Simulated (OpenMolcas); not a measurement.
# CH3Cl (chloromethane) at HF/3-21G

Aim: the vertical electron affinity of CH3Cl (chloromethane) at HF/3-21G, from 2 runs. 

The results are computed with OpenMolcas 26.06.

**Measured values to compare with.**

NIST CCCBDB quotes, for the gas: dipole moment 1.87 D.

The runs below are set against these values where they give the same quantity.

## Step 1: The molecule

CH3Cl has 5 atoms, charge 0, and is taken as a singlet. SMILES: `CCl`. The coordinates come from a PBE0-D4/def2-TZVP relaxation.

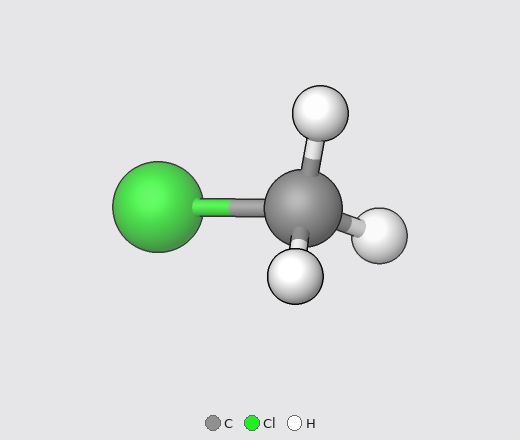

The structure, seen from a chosen angle (carbon grey, chlorine green, hydrogen white).

## Step 2: Energy and forces at HF/3-21G

File geom.xyz:

```xyz
5

C     -0.120900     0.010000     0.051300
Cl     1.469400    -0.290800    -0.672500
H     -0.284800    -0.715400     0.844700
H     -0.880000    -0.097100    -0.720100
H     -0.133800     1.019700     0.455100
```

File job.inp:

```
* CH3Cl Hartree-Fock
>>> EXPORT MOLCAS_PRINT=2
&gateway
baslib
$CurrDir
coord
geom.xyz
basis
3-21G
group
NoSym
&seward
&scf
prorbitals
1 1
&alaska
```

The basis set 3-21G is read from a file made from the Basis Set Exchange's data (not shown).

The run is started by

```console
$ export MOLCAS_MEM=1860
$ pymolcas job.inp > job.log
```

Log:

```text
--- Start Module: gateway ---
[...]
--- Stop Module: gateway /rc=_RC_ALL_IS_WELL_ ---
[...]
      Basis functions           28
[...]
--- Start Module: scf ---
[...]
       Convergence after   9 Iterations
[...]
::    Total SCF energy                               -496.6844915090
[...]
      Total spin, S                                     0.0000000000
[...]
      Total electronic charge=   26.000000
      Total            charge=   -0.000000
[...]
      Dipole Moment (debye):
      Origin of the operator (angstrom)=    0.9726   -0.1968   -0.4464
                   X= -2.1995E+00               Y=  4.1609E-01               Z=  1.0011E+00           Total=  2.4522E+00
      Quadrupole Moment (debye*angstrom):
[...]
--- Stop Module: scf /rc=_RC_ALL_IS_WELL_ ---
--- Start Module: alaska ---
[...]
 *              Molecular gradients               *
 **************************************************
  Irreducible representation: a
 ------------------------------------------------------------------------------------------
                              X                       Y                       Z
 ------------------------------------------------------------------------------------------
  C1                4.77591607651267E-02   -9.08157031148127E-03   -2.16791657108866E-02
  CL2              -4.02161075046417E-02    7.61389435598647E-03    1.83025308519817E-02
  H3               -1.34858857929043E-03   -5.64581305313827E-03    6.21915823843144E-03
  H4               -6.03126226011685E-03   -8.23470386601910E-04   -6.03216261567807E-03
  H5               -1.63202421089886E-04    7.93695939524275E-03    3.18963923614390E-03
 ------------------------------------------------------------------------------------------
--- Stop Module: alaska /rc=_RC_ALL_IS_WELL_ ---
[...]
```

Wall time 1.8 s (1 thread of Arm Neoverse V1, shared host); peak memory 0.37 GiB.

## Step 3: The doublet anion at the same level

geom.xyz is that of step 2.

File job.inp:

```
>>> EXPORT MOLCAS_PRINT=2

&gateway
 baslib=$CurrDir
 coord=geom.xyz
 basis=3-21G
 group=NoSym

&seward

&scf
 uhf
 charge=-1
 spin=2
 prorbitals=1 1

&alaska
```

The basis set 3-21G is read from a file made from the Basis Set Exchange's data (not shown).

The run is started by

```console
$ export MOLCAS_MEM=1860
$ pymolcas job.inp > job.log
```

Log:

```text
--- Start Module: gateway ---
[...]
--- Stop Module: gateway /rc=_RC_ALL_IS_WELL_ ---
[...]
      Basis functions           28
[...]
--- Start Module: scf ---
[...]
       Convergence after  16 Iterations
[...]
::    Total SCF energy                               -496.5121509273
[...]
      Total spin, S                                     0.5041078977
[...]
      Total electronic charge=   27.000000
      Total            charge=   -1.000000
[...]
      Dipole Moment (debye):
      Origin of the operator (angstrom)=    0.9726   -0.1968   -0.4464
                   X= -6.8063E-01               Y=  1.2875E-01               Z=  3.0990E-01           Total=  7.5886E-01
      Center of Charge (angstrom)
[...]
--- Stop Module: scf /rc=_RC_ALL_IS_WELL_ ---
--- Start Module: alaska ---
[...]
 *              Molecular gradients               *
 **************************************************
  Irreducible representation: a
 ------------------------------------------------------------------------------------------
                              X                       Y                       Z
 ------------------------------------------------------------------------------------------
  C1                2.23067681017157E-01   -4.22341917762425E-02   -1.01470260293384E-01
  CL2              -2.43476915308514E-01    4.60560048345046E-02    1.10812624789450E-01
  H3                6.84136024284748E-03   -1.41977636619761E-03   -2.99661583550170E-03
  H4                6.70185466643392E-03   -1.31792125213559E-03   -3.29789390749435E-03
  H5                6.86601938208248E-03   -1.08411543992526E-03   -3.04785475306835E-03
 ------------------------------------------------------------------------------------------
--- Stop Module: alaska /rc=_RC_ALL_IS_WELL_ ---
[...]
```

Wall time 2.1 s (1 thread of Arm Neoverse V1, shared host); peak memory 0.37 GiB.

## Step 4: Results

At HF/3-21G:

```
                                         quantity          value
                      singlet CH3Cl: total energy  -496.68449 Eh
                     singlet CH3Cl: dipole moment         2.45 D
                       singlet CH3Cl: HOMO energy      -11.89 eV
                       singlet CH3Cl: LUMO energy        5.63 eV
                     singlet CH3Cl: HOMO–LUMO gap       17.52 eV
          singlet CH3Cl: largest force on an atom     2.737 eV/Å
                      doublet anion: total energy  -496.51215 Eh
doublet anion: HOMO energy (highest over α and β)        3.66 eV
 doublet anion: LUMO energy (lowest over α and β)       13.66 eV
                              doublet anion: ⟨S²⟩          0.758
          doublet anion: largest force on an atom    13.958 eV/Å
vertical electron affinity (to the doublet anion)      -4.690 eV
```

In words: The anion lies 4.69 eV (452 kJ/mol) above the neutral: the electron isn't bound at this level, and such a value depends on the basis. Without diffuse functions anions come out too high. Hartree–Fock misses the correlation that binds many anions. The largest force (singlet CH3Cl) is 2.74 eV/Å: the shape isn't a stationary point for this species at this level. At HF/3-21G: The measured dipole moment is 1.87 D (NIST CCCBDB); the computed value is 0.58 D (31 %) too high. The HOMO (doublet anion) lies at positive energy, 3.66 eV: the electron is unbound at this level or held by a compact basis; values depend on the basis.
